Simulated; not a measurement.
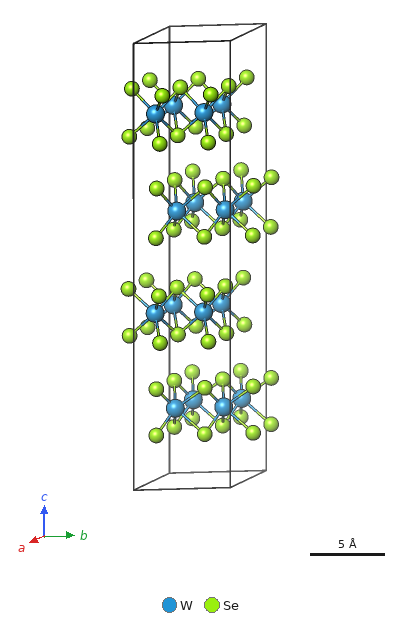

The input geometry (ball-and-stick view of the 2 × 2 repeat of the cell, with the vacuum cut short, seen slightly off an axis; bonded neighbours outside the cell are drawn too). An atom can appear more than once, as a periodic image. Near neighbours in the periodic cell (some may lie outside the picture): W has 6 Se at 2.17 to 2.75 Å; Se has 3 W at 2.17 to 2.75 Å.

**Single-point calculation, with input and output: WSe2**

System: WSe2 (P1, 12 atoms in the cell).
Method: DFT r2SCAN, scalar-relativistic, plane waves, PAW, no spin polarisation.

The structure derives from a Materials Project entry. It belongs to a series of runs on one base structure; here: all atoms moved at random, sigma 0.1 A a component.

Input file:
```yaml
crystal:
  lattice:
    - [3.3145950641, 0.0, 0.0]
    - [-1.657297532, 2.8705235287, 0.0]
    - [0.0, 0.0, 36.5370027128]
  atoms:
    - { symbol: W, position: [0.6838977657, 0.3286159321, 0.9062639644] }
    - { symbol: W, position: [0.6494107021, 0.3237681207, 0.282131524] }
    - { symbol: W, position: [0.3514903981, 0.6220428354, 0.7210080422] }
    - { symbol: W, position: [0.2901832177, 0.6288176707, 0.0921389025] }
    - { symbol: Se, position: [0.289490777, 0.6314683239, 0.9478448378] }
    - { symbol: Se, position: [0.3946740726, 0.741003739, 0.327123269] }
    - { symbol: Se, position: [0.6020543147, 0.3232232398, 0.7619243074] }
    - { symbol: Se, position: [0.6611771727, 0.3518413197, 0.1414671172] }
    - { symbol: Se, position: [0.344461797, 0.674589066, 0.8601019272] }
    - { symbol: Se, position: [0.3481102573, 0.6705733931, 0.2358846373] }
    - { symbol: Se, position: [0.6753117468, 0.349912052, 0.6755896015] }
    - { symbol: Se, position: [0.7097377784, 0.3541443077, 0.0485218694] }
basis:
  ecutwfc: 500
kpoints:
  mp_grid: { grid: [12, 12, 1] }
hamiltonian:
  xc: r2scan
scf:
  occupations: { method: gaussian, width: 0.05 }
output:
  forces: true
  stress: true
  eigenvalues: true
```

Run on 2 threads of Oxide Virtual Turin-like (Zen 5), 32 GiB of memory available, shared host.

Run as:
```bash
dft run input.yaml --threads 2 --pin off --max-ram 5120MiB --backend cpu --events-out ev --progress --plain --runs-dir out
```

What the program printed:
```
Engine: dft, x86_64-unknown-linux-gnu
Pseudopotentials: kind: paw
Pseudopotential: W, paw, valence charge 14, recommended cutoff 500 eV (meta_gga), W.paw
Pseudopotential: Se, paw, valence charge 16, recommended cutoff 500 eV (meta_gga), Se.paw
Functional definition: r2SCAN
  parameter k0 = 0.174
  parameter k1 = 0.065
  parameter a1 = 4.9479
  exchange = r2scan_x(k0 = k0, k1 = k1, a1 = a1)
  correlation = r2scan_c
Crystal: 12 atoms, lattice volume = 347.636 Å³
Basis set: ecut = 500 eV, 8689 PW (Γ), exchange–correlation on 100×100×1080 points (64 copies of the dense FFT grid, shifted against one another)
Bands: 111, of which v1, the nominal top of the filled ones, is band 92 counted from 1 (91 counted from 0)
Symmetry: 1 space group operations
Space group: P1 (ITA 1), of the structure as read, at distance tolerance 7.0e-5 Å
k-points: 74 of 144 (time reversal used)
Non-local potential: W, projectors of the file, l = 0: 3, l = 1: 2, l = 2: 2, l = 3: 1
Non-local potential: Se, projectors of the file, l = 0: 2, l = 1: 2, l = 2: 3, l = 3: 1
PAW form: soft (Blöchl's): semilocal exchange-correlation on the pseudo side does not see the compensation charge
PAW frozen core: W, regenerated for the run's functional (the file was generated under x = pbe(κ = 0.804, μ = 0.2195149727645171), c = pbe(β = 0.06672455060314922))
PAW frozen core: Se, regenerated for the run's functional (the file was generated under x = pbe(κ = 0.804, μ = 0.2195149727645171), c = pbe(β = 0.06672455060314922))
PAW one-centre angular grid: W, 590 points (default); XC on 160 Gauss nodes
PAW one-centre angular grid: Se, 590 points (default); XC on 160 Gauss nodes
Initial density: superposition of atomic densities (neutral atoms: chi_scale 0, normalization atom), corrected by the library's trained network
Initial wavefunctions: pseudopotential atomic-orbital guess
Functional: x = r2scan, c = r2scan; τ floored in thin density (d = 2e-4 eV/Å³)
SCF iter   1: F=—  HF=-85418.450766 eV  |F-HF|=—  |Δ(HF+E_count)|=         —  Δρ=5.18e-3  dr2=7.21e-2  dr2_τ=2.20e-1  ethr=1.77e-3  ⟨swp⟩=7.2  Hψ=31817  notcnv=0  defer=37
preconditioner: auto → Resta (q_TF=auto, 2.454 Å⁻¹)  ε∞=4.3  [insulator: Δε(μ)=0.862 eV  Ē_g=9.261 eV  σ=0.050 eV  W_gap=1.00  n_scr=106 (ndim 8)  ℏωp=16.9 eV  f_vac=0.315  D(μ)=0.00/eV (n_scr^D=0)  ε∞_Penn≈4.3  vacuum switching on, ρ_ref=6.2e-3 e/Å³]
SCF iter   2: F=—  HF=-85418.694722 eV  |F-HF|=—  |Δ(HF+E_count)|=   2.44e-1  Δρ=3.34e-3  dr2=2.14e-2  dr2_τ=1.85e-3  ethr=3.92e-5  ⟨swp⟩=3.0  Hψ=17714  notcnv=0  defer=904
SCF iter   3: F=—  HF=-85418.708750 eV  |F-HF|=—  |Δ(HF+E_count)|=   1.40e-2  Δρ=1.66e-3  dr2=6.96e-3  dr2_τ=4.34e-4  ethr=1.17e-5  ⟨swp⟩=2.0  Hψ=9549  notcnv=0  defer=534
automatic band count: iteration 3 solves 106 bands in place of 111: the levels show a gap, and the empty bands left out lie too high to hold charge; the band table lists the bands solved (type scf.n_extra_bands for more)
SCF iter   4: F=—  HF=-85418.714206 eV  |F-HF|=—  |Δ(HF+E_count)|=   5.46e-3  Δρ=5.21e-4  dr2=4.28e-3  dr2_τ=1.48e-4  ethr=3.78e-6  ⟨swp⟩=2.4  Hψ=13728  notcnv=0  defer=534
SCF iter   5: F=—  HF=-85418.713940 eV  |F-HF|=—  |Δ(HF+E_count)|=   2.66e-4  Δρ=1.89e-4  dr2=3.86e-4  dr2_τ=1.88e-5  ethr=2.33e-6  ⟨swp⟩=2.3  Hψ=9566  notcnv=0  defer=534
SCF iter   6: F=—  HF=-85418.713962 eV  |F-HF|=—  |Δ(HF+E_count)|=   2.23e-5  Δρ=7.66e-5  dr2=3.23e-5  dr2_τ=1.74e-6  ethr=2.10e-7  ⟨swp⟩=3.0  Hψ=10253  notcnv=0  defer=534
SCF iter   7: F=—  HF=-85418.714113 eV  |F-HF|=—  |Δ(HF+E_count)|=   1.51e-4  Δρ=2.99e-5  dr2=1.23e-5  dr2_τ=3.87e-7  ethr=1.75e-8  ⟨swp⟩=3.0  Hψ=10944  notcnv=0  defer=534
SCF iter   8: F=—  HF=-85418.714120 eV  |F-HF|=—  |Δ(HF+E_count)|=   6.87e-6  Δρ=1.54e-5  dr2=2.86e-6  dr2_τ=1.31e-7  ethr=6.68e-9  ⟨swp⟩=2.8  Hψ=10579  notcnv=0  defer=534
SCF iter   9: F=—  HF=-85418.714121 eV  |F-HF|=—  |Δ(HF+E_count)|=   1.62e-6  Δρ=6.02e-6  dr2=3.52e-7  dr2_τ=1.81e-8  ethr=1.56e-9  ⟨swp⟩=2.6  Hψ=10399  notcnv=0  defer=534
SCF iter  10: F=—  HF=-85418.714122 eV  |F-HF|=—  |Δ(HF+E_count)|=   3.54e-7  Δρ=4.30e-6  dr2=1.98e-7  dr2_τ=1.52e-8  ethr=5.43e-11  ⟨swp⟩=12.1  Hψ=37633  notcnv=0
SCF iter  11: F=-85418.714122 eV  HF=-85418.714122 eV  |F-HF|=5.56e-9  |Δ(HF+E_count)|=   3.72e-8  Δρ=1.32e-6  dr2=1.14e-8  dr2_τ=4.99e-10  ethr=5.43e-11  ⟨swp⟩=3.0  Hψ=29119  notcnv=0
SCF 1 converged in 11 iterations: F = -85418.714122 eV  dr2 = 1.14e-8
  greatest PAW one-centre occupation: 1.000 electrons in one spin orbital (limit 2), on the Se atom at site 6 (counted from 0), in its partial waves of l = 2
```

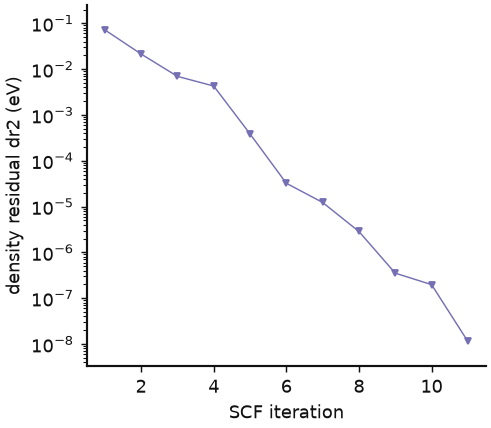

Convergence of the self-consistent field: density residual dr2 against the SCF iteration. The residual falls at every step.

```
SCF converged after 11 iterations
Free energy (F): -85418.714122 eV
Harris-Foulkes:  -85418.714122 eV  (|F-HF|=5.56e-9)
Internal energy: -85418.714122 eV  (E = F + TS)
E sigma→0 (E₀):  -85418.714122 eV
Fermi energy:    7.951725 eV
--- Per-component energies (eV) ---
  E_band       = -4520.424428
  E_kinetic    = 2770.539231
  E_local      = -159240.903455  (includes V_loc(G=0)·N_el)
  E_nonlocal   = -4752.048459
  E_hartree    = 78690.528858
  E_xc         = -1788.315164
  E_vxc        = -1894.101662  (∫ρ·V_xc dr)
  E_paw        = -49774.981547  (= ΣΔE_a)
  E_vpaw       = 1119.244644  (= ΣTr[D̂ρ^β])
  E_aug_tail   = -0.001883  (compensation charges beyond the density's cutoff)
  E_vtau       = 95.804165  (kinetic-family band-sum trace: ∫τ·v_τ [+ j·A + Jᵃ·Aᵃ] dr)
  E_ewald      = 48692.938254
  E_core_change = -16.469957  (= ΣΔE_core)
  E_smearing   = -0.000000  (= −TS)
  E_closure    = 0.000000  (closes the sum)
  Σ components = -85418.714122   (vs F -85418.714122, Δ=0.00e0)
--- Forces (eV/Å), atoms counted from 1 ---
  atom   1  W     -2.56314099    -0.89694120    -3.25560794
  atom   2  W      1.68798165     2.86048476    -1.37914777
  atom   3  W     -6.07131261     3.65000386    -4.49819755
  atom   4  W      2.49130425     2.93421064     3.47004027
  atom   5  Se     2.20711342     1.22193933     3.19524631
  atom   6  Se    -0.86074634    -2.53685592     1.09012263
  atom   7  Se     4.82270599    -2.35086081     5.43223607
  atom   8  Se    -0.14280068    -1.02539726    -1.60411509
  atom   9  Se     0.35373474    -0.32640474     0.06920263
  atom  10  Se    -0.83360820    -0.32306508     0.29577663
  atom  11  Se     1.25508246    -1.29429290    -0.92833892
  atom  12  Se    -2.34631073    -1.91282474    -1.88720179
  max |Σ_I F_I| component: 1.55e-5 eV/Å
--- Stress (GPa, compression-positive) ---
        4.070553      -0.816292       5.181413
       -0.816292       2.249012      -0.661863
        5.181413      -0.661863       7.243607
  P = ⅓ Tr σ = 4.5211 GPa (45.211 kbar)
--- Band table (eV; the first three rows and the last of 74) ---
  k-point 0: bands = ["-68.8068", "-68.7766", "-68.7578", "-68.7162", "-41.5309", "-41.5267", "-41.5043", "-41.4667", "-41.4580", "-41.4085", "-41.4053", "-41.3818", "-41.3617", "-41.3555", "-41.3464", "-41.3437", "-41.3069", "-41.2932", "-41.2919", "-41.2906", "-41.2838", "-41.2788", "-41.2774", "-41.2630", "-41.2570", "-41.2469", "-41.2460", "-41.2431", "-41.2384", "-41.2363", "-41.2335", "-41.2323", "-41.2205", "-41.2103", "-41.2087", "-41.1991", "-41.1910", "-41.1875", "-41.1789", "-41.1113", "-41.1084", "-41.0914", "-41.0801", "-41.0739", "-32.5917", "-32.4334", "-32.4307", "-32.4304", "-32.3762", "-32.3513", "-32.3413", "-32.3181", "-32.3053", "-32.2788", "-32.2457", "-32.2026", "-8.7717", "-8.5390", "-8.2620", "-8.0972", "-7.0721", "-6.9429", "-6.9128", "-6.7566", "0.2703", "0.5283", "0.6647", "0.9893", "3.6539", "3.6766", "4.0352", "4.0551", "4.2101", "4.4622", "4.5338", "4.5692", "4.6420", "4.7472", "4.8257", "5.1352", "5.1822", "5.3029", "5.5251", "5.5962", "5.9800", "6.5478", "6.5597", "6.7268", "6.8944", "6.9975", "7.1916", "7.5351", "8.5152", "9.2727", "9.2887", "9.5616", "9.6270", "9.7505", "9.8640", "10.0496", "10.5633", "10.6546", "10.7821", "10.8707", "10.8984", "10.9992"]
  k-point 1: bands = ["-68.8060", "-68.7759", "-68.7571", "-68.7155", "-41.5307", "-41.5266", "-41.5043", "-41.4667", "-41.4578", "-41.4085", "-41.4050", "-41.3819", "-41.3618", "-41.3554", "-41.3463", "-41.3434", "-41.3070", "-41.2932", "-41.2917", "-41.2906", "-41.2835", "-41.2788", "-41.2772", "-41.2631", "-41.2571", "-41.2470", "-41.2459", "-41.2430", "-41.2381", "-41.2361", "-41.2334", "-41.2323", "-41.2204", "-41.2104", "-41.2087", "-41.1991", "-41.1909", "-41.1875", "-41.1788", "-41.1114", "-41.1082", "-41.0914", "-41.0800", "-41.0740", "-32.5904", "-32.4397", "-32.4277", "-32.4274", "-32.3736", "-32.3633", "-32.3499", "-32.3332", "-32.3163", "-32.2833", "-32.2503", "-32.2163", "-8.6660", "-8.4315", "-8.1521", "-7.9977", "-7.0219", "-6.8918", "-6.8649", "-6.6993", "0.3974", "0.6588", "0.7988", "1.1203", "3.3662", "3.6321", "3.7771", "3.9722", "4.0793", "4.2588", "4.4117", "4.5150", "4.5842", "4.6546", "4.6790", "4.9526", "5.0451", "5.3188", "5.5289", "5.6173", "5.9217", "6.3279", "6.3304", "6.5824", "6.7411", "6.9060", "7.1213", "7.4339", "8.5154", "9.2034", "9.4779", "9.5368", "9.5978", "9.6161", "9.7185", "9.9160", "10.3267", "10.4581", "10.4868", "10.5918", "10.8073", "10.9716"]
  k-point 2: bands = ["-68.8041", "-68.7740", "-68.7551", "-68.7137", "-41.5302", "-41.5262", "-41.5044", "-41.4669", "-41.4575", "-41.4084", "-41.4043", "-41.3820", "-41.3619", "-41.3551", "-41.3462", "-41.3427", "-41.3071", "-41.2935", "-41.2913", "-41.2902", "-41.2828", "-41.2788", "-41.2768", "-41.2633", "-41.2573", "-41.2472", "-41.2455", "-41.2430", "-41.2374", "-41.2356", "-41.2330", "-41.2323", "-41.2201", "-41.2107", "-41.2088", "-41.1992", "-41.1906", "-41.1878", "-41.1785", "-41.1115", "-41.1075", "-41.0913", "-41.0797", "-41.0740", "-32.5894", "-32.4588", "-32.4234", "-32.4200", "-32.3915", "-32.3804", "-32.3741", "-32.3673", "-32.3357", "-32.2944", "-32.2695", "-32.2462", "-8.3650", "-8.1249", "-7.8371", "-7.7139", "-6.8782", "-6.7482", "-6.7284", "-6.5324", "0.7459", "1.0161", "1.1702", "1.4801", "2.7280", "3.0739", "3.3389", "3.4429", "3.5547", "3.7870", "3.8497", "4.2653", "4.4587", "4.6051", "4.7821", "4.8068", "4.9087", "5.1092", "5.4431", "5.5612", "5.6687", "5.8280", "5.8475", "6.0135", "6.5125", "6.6902", "6.8250", "7.0889", "8.6365", "9.0297", "9.3203", "9.3450", "9.5966", "9.6563", "9.7384", "9.8175", "9.9429", "10.0933", "10.1671", "10.1916", "10.8008", "11.2520"]
  k-point 73: bands = ["-68.7956", "-68.7662", "-68.7471", "-68.7059", "-41.5277", "-41.5244", "-41.5048", "-41.4672", "-41.4562", "-41.4051", "-41.4040", "-41.3832", "-41.3620", "-41.3540", "-41.3459", "-41.3392", "-41.3078", "-41.2948", "-41.2920", "-41.2860", "-41.2825", "-41.2760", "-41.2751", "-41.2639", "-41.2585", "-41.2477", "-41.2438", "-41.2422", "-41.2350", "-41.2344", "-41.2329", "-41.2312", "-41.2187", "-41.2117", "-41.2093", "-41.1997", "-41.1888", "-41.1886", "-41.1769", "-41.1101", "-41.1063", "-41.0925", "-41.0792", "-41.0727", "-32.7393", "-32.5582", "-32.5409", "-32.4891", "-32.4599", "-32.4092", "-32.4002", "-32.3770", "-32.3626", "-32.3467", "-32.3289", "-32.2699", "-6.7145", "-6.6029", "-6.3066", "-6.2169", "-6.2119", "-5.9866", "-5.9763", "-5.6903", "-0.0751", "0.3945", "0.5372", "0.7087", "1.7072", "1.8837", "1.9448", "1.9986", "2.4081", "2.7091", "2.7721", "2.9024", "3.4978", "3.7514", "3.9905", "4.0509", "4.3801", "4.8394", "4.9440", "5.0746", "5.4085", "5.4801", "5.6996", "5.7188", "5.8323", "6.4240", "6.8136", "7.0866", "9.1305", "9.5324", "9.5641", "9.6633", "9.6848", "9.9461", "9.9980", "10.0393", "10.3873", "10.5110", "10.8539", "11.5522", "11.7764", "11.8303"]
```

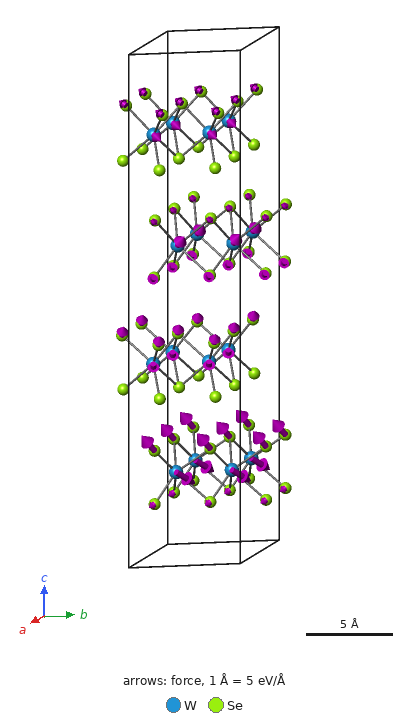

Forces on the atoms as pink arrows (ball-and-stick view of the 2 × 2 repeat of the cell, with the vacuum cut short, seen slightly off an axis; bonded neighbours outside the cell are drawn too); the smallest are left out. The largest act on W3 (8.39 eV/Å); Se7 (7.64 eV/Å); W4 (5.18 eV/Å); W1 (4.24 eV/Å), among others. Atoms are counted from 1 in the order of the input and aren't labelled in the picture. The geometry is not a stationary point of this energy.

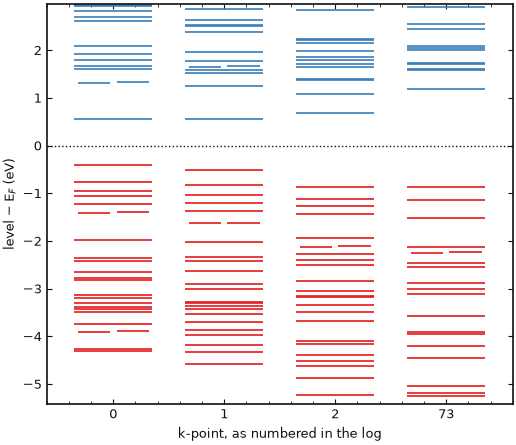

Kohn–Sham levels near the Fermi level (dotted) at the few k-points that the log prints; levels within 0.02 eV of each other stand side by side. Among these points the highest filled and lowest empty levels are 0.98 eV apart; the gap on the full mesh, 0.84 eV, has an edge at a point that isn't printed.

Key numbers:

```tsv
quantity	value
outcome	converged
space group (tolerance 0.01 Å)	P1 (1)
electrons treated	184
free energy	−85418.7141 eV
Fermi energy	7.952 eV
gap on the k-point mesh	0.84 eV
pressure	4.52 GPa
largest force (length of the vector)	8.391 eV/Å
wall time	3.6 min (CPU time 7 min)
peak memory	3 GiB
```

Notes:

Spin–orbit coupling is left out, which matters for W.
